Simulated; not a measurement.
# Where the states of AlClO monolayer lie

AlClO monolayer; a = 3.091 Å and b = 3.572 Å in the plane. An LDA calculation by the program (a plane-wave cutoff of 420 eV and 8 × 8 × 1 k-points). The curves are smoothed (Gaussian, σ = 0.22 eV). Zero is the top of the valence band.

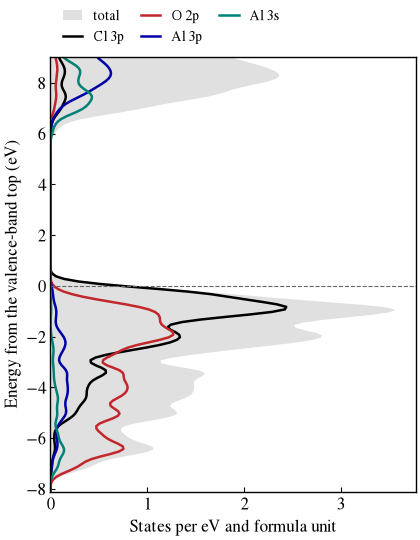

The uppermost 1 eV of the filled states is mostly Cl 3p (79 %) with O 2p (18 %). The gap is 6.1 eV wide. The upper valence band spans 7.5 eV and holds 12 electrons per formula unit.

LDA as a rule gives too small a gap.

Cost of the run (SCF, states at listed k-points, fields at the nuclei and DOS, LDA, AlClO, 6 atoms, k-mesh 8×8×1, cutoff 420 eV): 3.9 s of wall time on 4 threads of AMD EPYC 9R14 (Zen 4), shared host.
